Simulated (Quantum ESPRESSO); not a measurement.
# O K ELNES/XANES of Nd2O3 (P-3m1) from DFT, part 5 of 5

Wanted: the O K-edge spectrum of Nd2O3 (P-3m1), site by site, with its photon-energy scale.

Quantum ESPRESSO 7.5; X-ray absorption near-edge structure, plane-wave PAW LDA, one-electron final states by a Lanczos continued fraction.

So far. Step 15 (Spectrum with FCH, O atom 4): The hole costs E(hole) − E(ground) = 521.68 eV, and the lowest empty level of the hole cell lies at 13.15 eV, which puts the zero at 534.83 eV. With the free-atom term of -8.83 eV for this edge, the photon energy is 526.00 eV. Step 19 (Spectrum with HCH, O atom 3): The scaled spectrum changes by 17 % r.m.s. A shift of +0.2 eV leaves 9 %. The highest intensity below 16 eV goes from 1.1 eV (2.42) to 1.5 eV (2.18).

## Step 22: Spectrum with FCH, O atom 3

Changed against the first core-hole run: supercell atoms from 15 to 5.

Contents of xspectra.in:

```
&input_xspectra
   calculation='xanes_dipole', edge='K'
   prefix='x', outdir='tmp', xiabs=2, xe0=11.4673
   xonly_plot=.false., x_save_file='xanes.sav'
   xniter=3000, xcheck_conv=20, xerror=0.005
   xcoordcrys=.false., xepsilon(1)=1, xepsilon(2)=0, xepsilon(3)=0
/
&plot
   xnepoint=413, xemin=-10, xemax=45, terminator=.true., cut_occ_states=.true.
   xgamma=0.4
/
&pseudos
   filecore='../O.wfc'
/
&cut_occ
   cut_desmooth=0.1, cut_stepl=0.05, cut_stepu=0.05, cut_ierror=1e-5
/
7 7 4 0 0 0
```

On the command line:

```console
$ OMP_NUM_THREADS=1 mpirun --oversubscribe --bind-to none -np 4 xspectra.x -nk 4 -in xspectra.in > xspectra.out
```

Output:

```text
     [... banner and references ...]
Reading input_file

     calculation: xanes_dipole

     xepsilon  [cartesian coordinates]:   1.000000   0.000000   0.000000

     xonly_plot: FALSE
        => complete calculation: Lanczos + spectrum plot

     filecore (core-wavefunction file): ../O.wfc

     main plot parameters:
        cut_occ_states: TRUE
        gamma_mode:  constant
        -> using xgamma [eV]:  0.40
        xemin [eV]: -10.00
        xemax [eV]:  45.00
        xnepoint:  413
        xe0 [eV]:  11.467300 (energy zero read in input file)

[...]
Results of STEP 1 successfully written in x_save_file
     x_save_file name:
     ->  xanes.sav
     x_save_file version:  2

     ... End STEP 1 ...

     ... Begin STEP 2 ...

     The spectrum is calculated using the following parameters:
        xe0 [eV]:   11.4673
        the occupied states are elimintate from the spectrum
        xemin [eV]: -10.00
        xemax [eV]:  45.00
        xnepoint:  413
        constant broadening parameter [eV]:    0.400
        Core level energy [eV]:  -543.1
         (from electron binding energy of neutral atoms in X-ray data booklet)

     Cross-section successfully written in xanes.dat

     ... End STEP 2 ...

                                END JOB XSpectra
```

The job ended after 37 s (4 MPI ranks of AMD EPYC 9R14 (Zen 4), shared host; peak memory 0.12 GiB).

These settings depart from the first run's and aren't meant as converged.

The scaled spectrum changes by 10 % r.m.s. Another feature, at 5.4 eV (1.95), becomes the highest below 16 eV; the one at 1.1 eV (2.42) is now at 1.1 eV (1.94).

```csv
E (eV),first run,this run
-2.0,0.08,0.09
-0.5,0.24,0.28
1.0,2.24,1.93
2.5,1.68,1.50
4.0,1.34,1.40
5.5,1.89,1.91
7.0,0.75,0.88
8.5,0.89,0.97
10.0,0.47,0.46
11.5,0.61,0.61
13.0,0.67,0.75
14.5,0.85,0.83
16.0,0.61,0.67
17.5,0.98,0.90
19.0,0.89,0.93
20.5,0.93,1.00
22.0,0.88,0.86
23.5,0.59,0.67
25.0,0.48,0.44
26.5,0.41,0.42
28.0,0.47,0.42
29.5,0.60,0.62
31.0,0.73,0.76
```

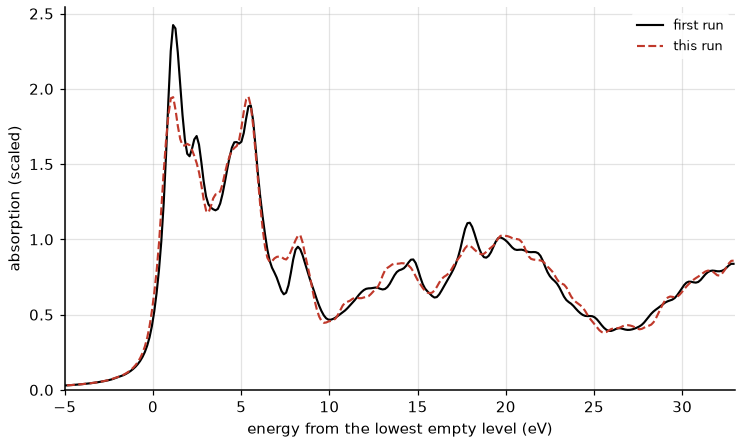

This run beside the first core-hole run.

## Step 23: What the core hole does

Both curves are counted from their own zero, so only the shift of weight within the empty states shows.

```csv
E (eV),no hole,FCH
-2.0,0.07,0.08
-1.0,0.11,0.15
0.0,0.26,0.47
1.0,0.98,2.24
2.0,1.81,1.56
3.0,1.46,1.29
4.0,1.24,1.34
5.0,1.81,1.65
6.0,2.05,1.38
7.0,1.12,0.75
8.0,1.02,0.89
9.0,1.05,0.70
10.0,0.57,0.47
11.0,0.57,0.54
12.0,0.58,0.67
13.0,0.66,0.67
14.0,0.68,0.80
15.0,0.77,0.81
16.0,0.61,0.61
17.0,0.61,0.79
18.0,0.86,1.10
19.0,0.84,0.89
20.0,0.88,0.99
21.0,0.94,0.93
22.0,0.86,0.88
23.0,0.80,0.69
24.0,0.62,0.54
25.0,0.50,0.48
26.0,0.39,0.39
27.0,0.40,0.40
28.0,0.37,0.47
29.0,0.43,0.58
30.0,0.48,0.68
31.0,0.52,0.73
32.0,0.61,0.79
```

With each curve scaled to its own mean, the area from −2 to 6 eV with the hole is 9.7 against 8.7, and the centre of weight from −1 to 20 eV moves by -0.0 eV (first and strongest maxima below 20 eV: 1.7 eV (1.94), 5.0 eV (1.81) and 6.2 eV (2.09) without the hole, 1.1 eV (2.42), 2.5 eV (1.69) and 5.5 eV (1.89) with it); the shape changes all the same, by 28 % r.m.s.

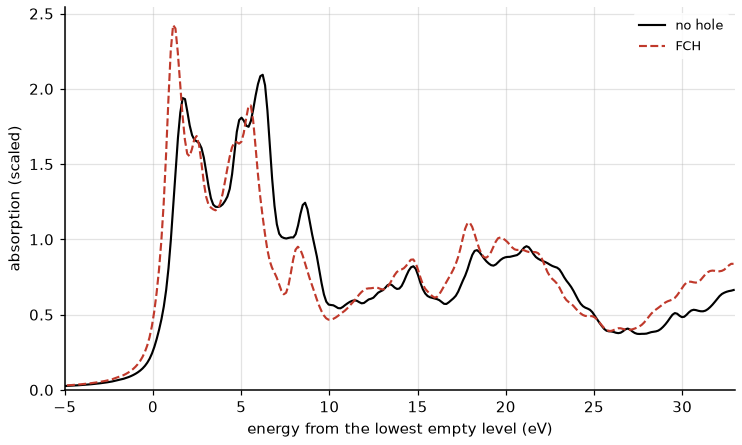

The O K edge with and without the core hole, each from its own zero; the highest intensity below 16 eV lies at 1.1 eV with the hole.

## Step 24: The sites side by side

```csv
atom,surroundings,onset shift (eV),energy of the highest intensity below 16 eV
3,"6 Nd at 2.68 Å (octahedral, site symmetry -3m)",+0.00,1.1
4,"3 Nd at 2.31 Å and 1 Nd at 2.39 Å (distorted tetrahedral, site symmetry 3m)",+0.06,4.8
```

On one energy scale, from the first site's zero:

```csv
E (eV),atom 3,atom 4
-2.0,0.08,0.08
-1.0,0.15,0.15
0.0,0.47,0.61
1.0,2.24,1.41
2.0,1.56,1.07
3.0,1.29,1.12
4.0,1.34,1.50
5.0,1.65,2.44
6.0,1.38,1.10
7.0,0.75,0.73
8.0,0.89,0.60
9.0,0.70,0.86
10.0,0.47,0.89
11.0,0.54,1.25
12.0,0.67,0.96
13.0,0.67,0.82
14.0,0.80,0.84
15.0,0.81,0.86
16.0,0.61,0.64
17.0,0.79,0.68
18.0,1.10,0.73
19.0,0.89,0.73
20.0,0.99,0.78
21.0,0.93,0.88
22.0,0.88,1.13
23.0,0.69,0.99
24.0,0.54,0.83
25.0,0.48,0.67
26.0,0.39,0.58
27.0,0.40,0.58
28.0,0.47,0.60
29.0,0.58,0.59
30.0,0.68,0.66
31.0,0.73,0.70
32.0,0.79,0.63
```

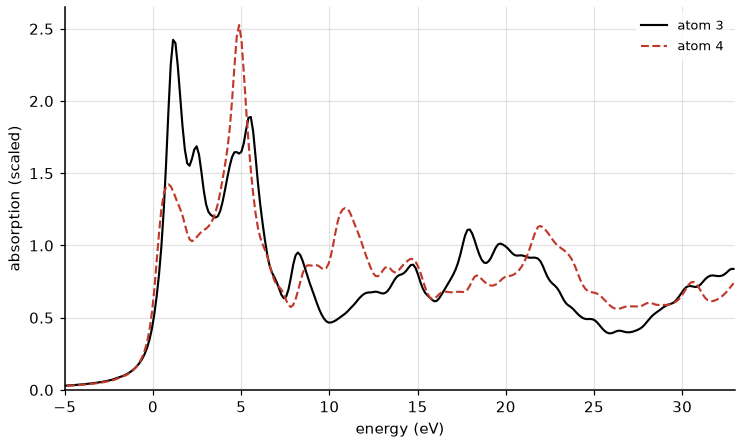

The sites' spectra.

## Step 25: Outcome

| Item | Value |
| --- | --- |
| absorber and edge | O K, atom 3 of the ground-state input (counted from 1) |
| surroundings | 6 Nd at 2.68 Å (octahedral, site symmetry -3m) |
| highest intensity below 16 eV | 1.1 eV above the zero, height 2.42 |
| photon energy of the zero, with the added terms | 525.9 eV (raw 534.8 eV; LDA puts this hole about 4 eV below PBE, itself good to a few eV) |

The O K edge of atom 3, with 6 Nd at 2.68 Å (octahedral, site symmetry -3m), has its highest intensity of the first 16 eV at 1.1 eV above the zero, near 527 eV in photon energy (LDA puts this hole about 4 eV below PBE, itself good to a few eV), 2.4 times the mean level of the first 20 eV (Lorentzian half width 0.4 eV). The O K spectra of the 2 sites differ in shape by up to 32 % r.m.s. after the best shift, and their zeros spread over 0.06 eV. With each curve scaled to its own mean, the area from −2 to 6 eV with the hole is 9.7 against 8.7, and the centre of weight from −1 to 20 eV moves by -0.0 eV (first and strongest maxima below 20 eV: 1.7 eV (1.94), 5.0 eV (1.81) and 6.2 eV (2.09) without the hole, 1.1 eV (2.42), 2.5 eV (1.69) and 5.5 eV (1.89) with it); the shape changes all the same, by 28 % r.m.s. Changing the core hole from full to half alters the shape by 17 % r.m.s., a modest effect on the whole. A cell with holes 3.8 Å apart changes the curve by 10 % r.m.s. (10 % after the best shift). At the O K edge of atom 3 polarisation matters most near 1.1 eV, where the curves differ by 2.1 on this scale. The run has no spin polarisation, although Nd can carry a moment. Lanthanide 4f electrons are frozen in the core. The structure is a computed Materials Project entry and may be a hypothetical form.

[Banner, clock and machine lines of the logs are left out without a mark of their own.]

[Logs are printed without paths, hosts, clocks, repeated set-up lines and the standing remarks that a program may print on its own settings, such as how far it seeks lower states.]

[Hosts, paths, dates, database ids (printed as entryN), source tags and the programs' standing remarks are cut or masked in the printed files.]

[Lists of maxima count a maximum above −3 eV only where it reaches 4 % of the highest in the window and stands out from its surroundings by 2 % of it (1.5 % where it reaches 55 %); shoulders and weaker maxima are passed over, and of the rest the first, up to two pre-edge ones and the few strongest are named.]
